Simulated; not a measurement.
## C2H10AlAsO: molecular dynamics (part 1 of 2)

System: C2H10AlAsO.
Method: RKS r2SCAN/def2-SVP.

The geometry comes from this level: PBE0-D4/def2-TZVP. Figures and captions count atoms from 1; the log counts them from 0 in places.

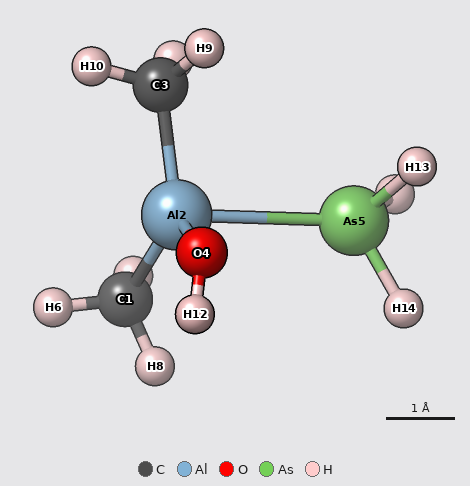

Fig. 1: The structure as given in the input (ball-and-stick view, seen at a tilt; atoms are numbered from 1 in the order of the input). Sticks mark near contacts.

### Input file
```yaml
crystal:
  periodic: [false, false, false]
  atoms:
    - {symbol: C, position_ang: [-1.725934, -0.241420, 1.110163]}
    - {symbol: Al, position_ang: [0.085421, -0.589929, 0.434367]}
    - {symbol: C, position_ang: [1.675260, 0.238348, 1.221036]}
    - {symbol: O, position_ang: [0.384673, -2.050031, -0.436056]}
    - {symbol: As, position_ang: [0.024120, 0.892319, -1.882021]}
    - {symbol: H, position_ang: [-1.902221, -0.786353, 2.044587]}
    - {symbol: H, position_ang: [-1.881632, 0.819364, 1.332658]}
    - {symbol: H, position_ang: [-2.510036, -0.549307, 0.411197]}
    - {symbol: H, position_ang: [2.564574, 0.088880, 0.601665]}
    - {symbol: H, position_ang: [1.893545, -0.202225, 2.200332]}
    - {symbol: H, position_ang: [1.552539, 1.314573, 1.380091]}
    - {symbol: H, position_ang: [-0.322968, -2.656997, -0.644928]}
    - {symbol: H, position_ang: [1.260669, 0.792500, -2.741808]}
    - {symbol: H, position_ang: [-0.955216, 0.494436, -2.961345]}
    - {symbol: H, position_ang: [-0.164593, 2.384943, -2.040639]}
basis:
  gaussian: {orbitals: def2-SVP}
hamiltonian: {xc: {name: r2SCAN}}
md: {timestep: 2 fs, n_steps: 50, ensemble: nvt_nose_hoover, temperature: 1500, initial_velocities: maxwell_boltzmann, seed: 269}
```

Command:
```bash
dft run in.yaml --threads 4 --pin off --events-out ev --progress --plain --max-ram 11315MiB
```

### The program's output
```
Functional definition: r2SCAN
  name "r2SCAN"
  cite "Furness, Kaplan, Ning, Perdew & Sun, J. Phys. Chem. Lett. 11, 8208 (2020) doi:10.1021/acs.jpclett.0c02405"
  cite "Furness, Kaplan, Ning, Perdew & Sun, J. Phys. Chem. Lett. 11, 9248 (2020) doi:10.1021/acs.jpclett.0c03077"
  parent r2scan
  parameter k0 = 0.174
  parameter k1 = 0.065
  parameter a1 = 4.9479
  exchange = r2scan_x(k0 = k0, k1 = k1, a1 = a1)
  correlation = r2scan_c
1595 factors; their error is unknown
mean field evaluation 1: about -71691.1733 eV, gradient 8.8e1 eV
mean field evaluation 2: about -71587.2259 eV, gradient 2.0e2 eV
mean field evaluation 4: about -71707.6225 eV, gradient 1.7e1 eV
mean field evaluation 8: about -71708.1865 eV, gradient 3.4e-1 eV
mean field evaluation 16: about -71708.1126 eV, gradient 2.3e-3 eV
mean field -71708.11264495 eV, -2635.2245341973 hartree, gradient 3.2e-5 eV, S^2 0.000000; 0 other end points of the search recorded, 0 dependent functions left out
the calculation of the forces begins
reference -71708.11265799 eV, -2635.2245346767 hartree; 38, 38 occupied and 104, 104 virtual orbitals, 1595 factors
md step     0: t =     0.00 fs  T =  1500.0 K  F+E_penalty+E_count = -71708.11264495 eV  E_kin = 2.520570 eV  conserved = -71705.59207497 eV  (30 SCF iters)
these checks for a lower state are left out or cut short: starts, cluster_reference, orbital_swaps, neighbouring_geometries, increment
1595 factors; their error is unknown
mean field -71706.65985883 eV, -2635.1711452924 hartree, gradient 1.4e-5 eV, S^2 0.000000; 0 other end points of the search recorded, 0 dependent functions left out
the calculation of the forces begins
reference -71706.65987191 eV, -2635.1711457728 hartree; 38, 38 occupied and 104, 104 virtual orbitals, 1595 factors
md step     1: t =     2.00 fs  T =   983.6 K  F+E_penalty+E_count = -71706.65985883 eV  E_kin = 1.652779 eV  conserved = -71705.00713701 eV  (30 SCF iters)
[... from here on the SCF iterations and repeated set-up lines of each step are left out, up to the last step ...]
md step     2: t =     4.00 fs  T =  1030.8 K  F+E_penalty+E_count = -71706.96046461 eV  E_kin = 1.732219 eV  conserved = -71705.22876603 eV  (30 SCF iters)
md step     3: t =     6.00 fs  T =  1037.7 K  F+E_penalty+E_count = -71706.99141293 eV  E_kin = 1.743650 eV  conserved = -71705.24919744 eV  (30 SCF iters)
md step     4: t =     8.00 fs  T =   737.8 K  F+E_penalty+E_count = -71706.36299941 eV  E_kin = 1.239865 eV  conserved = -71705.12573195 eV  (30 SCF iters)
md step     5: t =    10.00 fs  T =  1029.1 K  F+E_penalty+E_count = -71707.11899035 eV  E_kin = 1.729347 eV  conserved = -71705.39398564 eV  (29 SCF iters)
md step     6: t =    12.00 fs  T =   926.4 K  F+E_penalty+E_count = -71706.65273747 eV  E_kin = 1.556784 eV  conserved = -71705.10265941 eV  (36 SCF iters)
md step     7: t =    14.00 fs  T =   968.8 K  F+E_penalty+E_count = -71706.96155991 eV  E_kin = 1.627914 eV  conserved = -71705.34312864 eV  (29 SCF iters)
md step     8: t =    16.00 fs  T =   930.2 K  F+E_penalty+E_count = -71706.91760876 eV  E_kin = 1.563159 eV  conserved = -71705.36717840 eV  (30 SCF iters)
md step     9: t =    18.00 fs  T =   580.6 K  F+E_penalty+E_count = -71706.15375080 eV  E_kin = 0.975640 eV  conserved = -71705.19381532 eV  (30 SCF iters)
md step    10: t =    20.00 fs  T =   912.4 K  F+E_penalty+E_count = -71706.81884817 eV  E_kin = 1.533107 eV  conserved = -71705.30501255 eV  (30 SCF iters)
md step    11: t =    22.00 fs  T =   771.0 K  F+E_penalty+E_count = -71706.45017790 eV  E_kin = 1.295629 eV  conserved = -71705.17830436 eV  (35 SCF iters)
md step    12: t =    24.00 fs  T =   679.7 K  F+E_penalty+E_count = -71706.55300168 eV  E_kin = 1.142109 eV  conserved = -71705.43900023 eV  (31 SCF iters)
md step    13: t =    26.00 fs  T =   782.8 K  F+E_penalty+E_count = -71706.46744159 eV  E_kin = 1.315368 eV  conserved = -71705.18512792 eV  (30 SCF iters)
md step    14: t =    28.00 fs  T =   834.0 K  F+E_penalty+E_count = -71706.44893951 eV  E_kin = 1.401364 eV  conserved = -71705.08664327 eV  (37 SCF iters)
md step    15: t =    30.00 fs  T =   849.5 K  F+E_penalty+E_count = -71706.36408419 eV  E_kin = 1.427452 eV  conserved = -71704.98249650 eV  (30 SCF iters)
md step    16: t =    32.00 fs  T =   956.8 K  F+E_penalty+E_count = -71706.79980927 eV  E_kin = 1.607729 eV  conserved = -71705.24579832 eV  (36 SCF iters)
md step    17: t =    34.00 fs  T =   893.6 K  F+E_penalty+E_count = -71705.74619634 eV  E_kin = 1.501671 eV  conserved = -71704.30679122 eV  (30 SCF iters)
md step    18: t =    36.00 fs  T =  1607.3 K  F+E_penalty+E_count = -71705.57351885 eV  E_kin = 2.700834 eV  conserved = -71702.94716337 eV  (58 SCF iters)
md step    19: t =    38.00 fs  T =   630.4 K  F+E_penalty+E_count = -71703.87800112 eV  E_kin = 1.059317 eV  conserved = -71702.90419588 eV  (35 SCF iters)
md step    20: t =    40.00 fs  T =   788.9 K  F+E_penalty+E_count = -71704.00498760 eV  E_kin = 1.325683 eV  conserved = -71702.77235716 eV  (31 SCF iters)
md step    21: t =    42.00 fs  T =  2033.0 K  F+E_penalty+E_count = -71706.66604477 eV  E_kin = 3.416139 eV  conserved = -71703.35875280 eV  (36 SCF iters)
md step    22: t =    44.00 fs  T = 15097.7 K  F+E_penalty+E_count = -71695.68051888 eV  E_kin = 25.369938 eV  conserved = -71670.49007297 eV  (35 SCF iters)
md step    23: t =    46.00 fs  T = 79345.4 K  F+E_penalty+E_count = -71699.45085002 eV  E_kin = 133.330450 eV  conserved = -71565.56613237 eV  (54 SCF iters)
md step    24: t =    48.00 fs  T = 75493.8 K  F+E_penalty+E_count = -71698.57473537 eV  E_kin = 126.858250 eV  conserved = -71565.68789292 eV  (44 SCF iters)
md step    25: t =    50.00 fs  T = 69547.3 K  F+E_penalty+E_count = -71698.34010515 eV  E_kin = 116.865942 eV  conserved = -71565.67443476 eV  (44 SCF iters)
md step    26: t =    52.00 fs  T = 62445.3 K  F+E_penalty+E_count = -71698.64546930 eV  E_kin = 104.931848 eV  conserved = -71565.91108417 eV  (42 SCF iters)
md step    27: t =    54.00 fs  T = 55386.1 K  F+E_penalty+E_count = -71698.20776420 eV  E_kin = 93.069712 eV  conserved = -71565.61495120 eV  (36 SCF iters)
md step    28: t =    56.00 fs  T = 49895.2 K  F+E_penalty+E_count = -71699.01485623 eV  E_kin = 83.842852 eV  conserved = -71565.81735010 eV  (43 SCF iters)
md step    29: t =    58.00 fs  T = 45095.1 K  F+E_penalty+E_count = -71698.62617824 eV  E_kin = 75.776971 eV  conserved = -71565.72082648 eV  (37 SCF iters)
md step    30: t =    60.00 fs  T = 41275.1 K  F+E_penalty+E_count = -71698.52698679 eV  E_kin = 69.357858 eV  conserved = -71565.73189903 eV  (38 SCF iters)
md step    31: t =    62.00 fs  T = 38021.4 K  F+E_penalty+E_count = -71698.67508727 eV  E_kin = 63.890326 eV  conserved = -71565.85202604 eV  (39 SCF iters)
md step    32: t =    64.00 fs  T = 34890.3 K  F+E_penalty+E_count = -71698.26858868 eV  E_kin = 58.628962 eV  conserved = -71565.65031169 eV  (38 SCF iters)
md step    33: t =    66.00 fs  T = 32154.2 K  F+E_penalty+E_count = -71698.62836138 eV  E_kin = 54.031231 eV  conserved = -71565.82602554 eV  (45 SCF iters)
md step    34: t =    68.00 fs  T = 29269.4 K  F+E_penalty+E_count = -71698.18461335 eV  E_kin = 49.183703 eV  conserved = -71565.69651415 eV  (43 SCF iters)
md step    35: t =    70.00 fs  T = 26884.2 K  F+E_penalty+E_count = -71698.46616644 eV  E_kin = 45.175738 eV  conserved = -71565.72552131 eV  (37 SCF iters)
md step    36: t =    72.00 fs  T = 24896.2 K  F+E_penalty+E_count = -71699.24866978 eV  E_kin = 41.835089 eV  conserved = -71565.85173443 eV  (38 SCF iters)
md step    37: t =    74.00 fs  T = 22701.1 K  F+E_penalty+E_count = -71699.11756295 eV  E_kin = 38.146439 eV  conserved = -71565.71048757 eV  (41 SCF iters)
md step    38: t =    76.00 fs  T = 20802.2 K  F+E_penalty+E_count = -71699.45645484 eV  E_kin = 34.955676 eV  conserved = -71565.86977751 eV  (36 SCF iters)
md step    39: t =    78.00 fs  T = 18758.2 K  F+E_penalty+E_count = -71698.98377435 eV  E_kin = 31.520967 eV  conserved = -71565.79948397 eV  (38 SCF iters)
md step    40: t =    80.00 fs  T = 16880.6 K  F+E_penalty+E_count = -71698.46700935 eV  E_kin = 28.365899 eV  conserved = -71565.75135281 eV  (36 SCF iters)
md step    41: t =    82.00 fs  T = 15557.9 K  F+E_penalty+E_count = -71698.72065032 eV  E_kin = 26.143151 eV  conserved = -71565.83207888 eV  (35 SCF iters)
md step    42: t =    84.00 fs  T = 14367.7 K  F+E_penalty+E_count = -71698.80279839 eV  E_kin = 24.143234 eV  conserved = -71565.75086264 eV  (36 SCF iters)
md step    43: t =    86.00 fs  T = 13488.3 K  F+E_penalty+E_count = -71699.37877803 eV  E_kin = 22.665411 eV  conserved = -71565.83271407 eV  (36 SCF iters)
md step    44: t =    88.00 fs  T = 12573.3 K  F+E_penalty+E_count = -71699.67042786 eV  E_kin = 21.127882 eV  conserved = -71565.85316440 eV  (35 SCF iters)
md step    45: t =    90.00 fs  T = 11605.6 K  F+E_penalty+E_count = -71699.65174379 eV  E_kin = 19.501739 eV  conserved = -71565.81453353 eV  (36 SCF iters)
md step    46: t =    92.00 fs  T = 10747.6 K  F+E_penalty+E_count = -71699.75090900 eV  E_kin = 18.060103 eV  conserved = -71565.86278643 eV  (36 SCF iters)
md step    47: t =    94.00 fs  T =  9861.6 K  F+E_penalty+E_count = -71699.57690360 eV  E_kin = 16.571228 eV  conserved = -71565.82858567 eV  (37 SCF iters)
md step    48: t =    96.00 fs  T =  9157.2 K  F+E_penalty+E_count = -71699.65580637 eV  E_kin = 15.387574 eV  conserved = -71565.87128980 eV  (37 SCF iters)
md step    49: t =    98.00 fs  T =  8493.7 K  F+E_penalty+E_count = -71699.66694822 eV  E_kin = 14.272673 eV  conserved = -71565.88828633 eV  (37 SCF iters)
these checks for a lower state are left out or cut short: starts, cluster_reference, orbital_swaps, neighbouring_geometries, increment
1595 factors; their error is unknown
mean field -71699.63369840 eV, -2634.9129386589 hartree, gradient 1.1e-5 eV, S^2 0.000000; 0 other end points of the search recorded, 0 dependent functions left out
the calculation of the forces begins
reference -71699.63371714 eV, -2634.9129393476 hartree; 38, 38 occupied and 104, 104 virtual orbitals, 1595 factors
1595 factors; their error is unknown
mean field evaluation 448: about -71699.6336 eV, gradient 1.7e-1 eV
mean field -71699.63369840 eV, -2634.9129386589 hartree, gradient 1.2e-5 eV, S^2 0.000000; 1 other end points of the search recorded, 0 dependent functions left out
the calculation of the forces begins
reference -71699.63371714 eV, -2634.9129393476 hartree; 38, 38 occupied and 104, 104 virtual orbitals, 1595 factors
md step    50: t =   100.00 fs  T =  7899.1 K  F+E_penalty+E_count = -71699.63369840 eV  E_kin = 13.273562 eV  conserved = -71565.84518295 eV  (63 SCF iters)
```

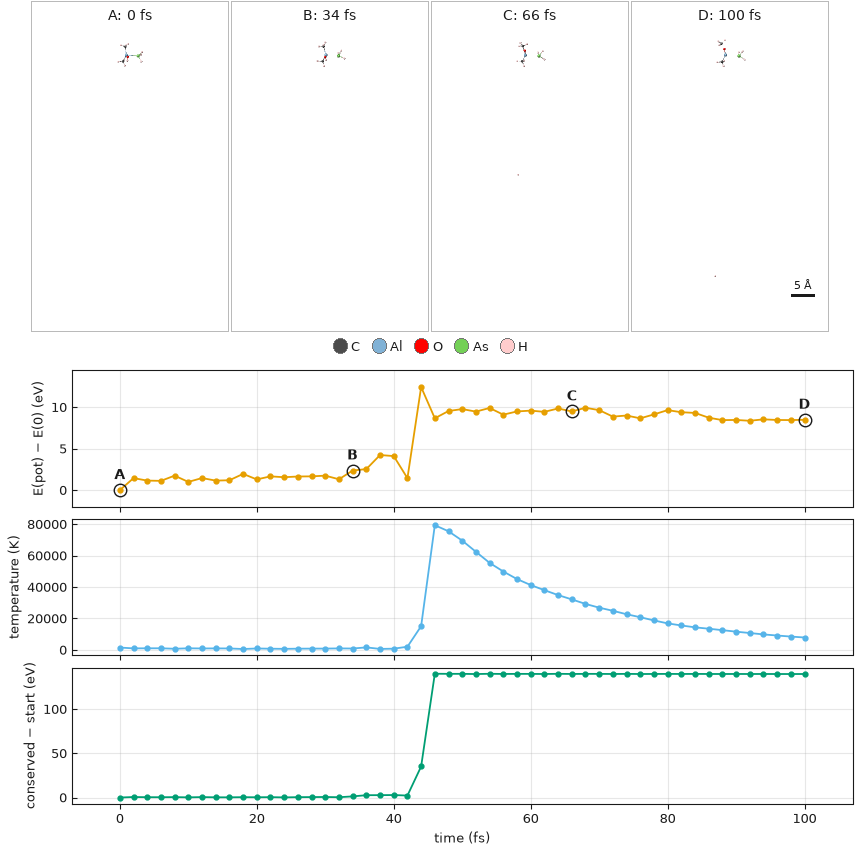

Fig. 2: Frames of the molecular dynamics (ball-and-stick, seen on its broad side) above the curves, on which the letters mark them. The trajectory kept here has 51 frames over 100 fs. The temperature starts at 1500 K, ranges from 581 to 79345 K and averages 27025 K over the second half. The potential energy ends 8.479 eV above its first value. The conserved quantity stays within 140 eV. After an unweighted best fit of the last frame on the first, the root-mean-square displacement is 12.85 Å, and H12 has moved furthest (47.84 Å).

Cost: the run behind this (15 atoms in its input) took 3.5 min on 4 threads of Arm Neoverse V2. The host was shared with other jobs. The program was a development build.
